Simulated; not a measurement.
# BN (P6_3mc): the host for defect calculations, part 5 of 5

Aim: the runs on the perfect crystal BN (P6_3mc) that a defect calculation needs first.

Plane-wave PAW DFT, r2SCAN; relaxation of the host's cell and atoms; PAW set soft_1 (the session's first sound run).

So far. Step 3 (Dielectric tensors of the host): The principal values of the electronic dielectric tensor are 4.59, 4.59 and 4.76. The principal values of the static dielectric tensor are 6.67, 6.67 and 7.23.

## Step 7: Defect free supercell relaxed from displaced atoms (continued)

Level of this step: plane-wave PAW DFT, r2SCAN; relaxation of the defect-free supercell from random displacements, a test of the host's stability; PAW set soft_1.

Relaxation path:

```csv
step,energy less that of the first step (eV),largest force component (eV/Å)
1,0.0000,5.3371
2,-11.0901,2.4988
3,-14.7179,0.0435
4,-14.7179,0.0435
5,-14.7191,0.0122
6,-14.7192,0.0025
```

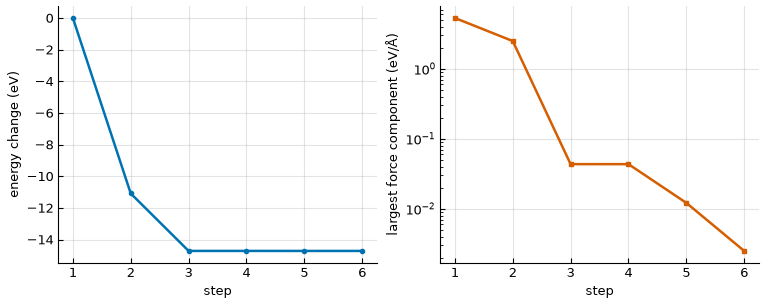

Energy and largest force along the relaxation.

The relaxation ends 115 meV an atom lower than the displaced start, with a largest force component of 0.0025 eV/Å.

## Step 8: What came out

```
primitive cell vectors, lengths                                      : 2.543, 2.543, 4.207 Å
electronic dielectric constant                                       : principal values (4.59, 4.59, 4.76)
static dielectric constant                                           : principal values (6.67, 6.67, 7.23)
gap on the k-mesh of the response run (PBEsol)                       : 5.15 eV
supercell relaxed in its symmetry less the displaced and relaxed one : 0.000 eV
energy an atom at one point at (¼, ¼, ¼) less that on the dense mesh : -0.007 eV
```

In words: Step 7: The energy fell by 14.719 eV from the randomly displaced start; the atoms end within 0.005 Å of the sites as typed, once the mean shift is taken out. The displaced cell ends within 0.01 eV of the symmetric one relaxed in its symmetry, so no lower structure shows in this supercell. The k-mesh can miss the band edges, so this gap is an upper bound at this level. All at zero temperature.

Measured cost of this study's runs, whether or not they are used above (BN):

| run | level | atoms | k-mesh | cutoff | hardware | wall time |
| --- | --- | --- | --- | --- | --- | --- |
| cell relaxation | r2SCAN | 4 | 12×12×7 | 500 eV | 8 threads of Arm Neoverse V2, shared host | 4.7 s |
| DFPT phonons | PBEsol | 4 | 11×11×6 | 420 eV | 8 threads of Arm Neoverse V2, shared host | 15 s |
| SCF | r2SCAN | 4 | 12×12×7 | 500 eV | 8 threads of Arm Neoverse V2, shared host | 1.1 s |
| SCF | r2SCAN | 128 | 1×1×1 | 500 eV | 8 threads of Arm Neoverse V2, shared host | 15 s |
| relaxation of atoms | r2SCAN | 128 | 1×1×1 | 500 eV | 8 threads of Arm Neoverse V2, overloaded host | 93 s |
| relaxation of atoms | r2SCAN | 128 | 1×1×1 | 500 eV | 8 threads of Arm Neoverse V2, shared host | 95 s |

[Logs are printed without paths, hosts, clocks, repeated set-up lines and the standing remarks that a program may print on its own settings, such as how far it seeks lower states.]

[Hosts, paths, dates, database ids (printed as entryN), source tags and the programs' standing remarks are cut or masked in the printed files.]

[Runs of the host that timed out are not shown.]

[For some hosts the program warned that the k-mesh of the response run may be too coarse for force constants and the static dielectric constant; such warnings are not always shown.]
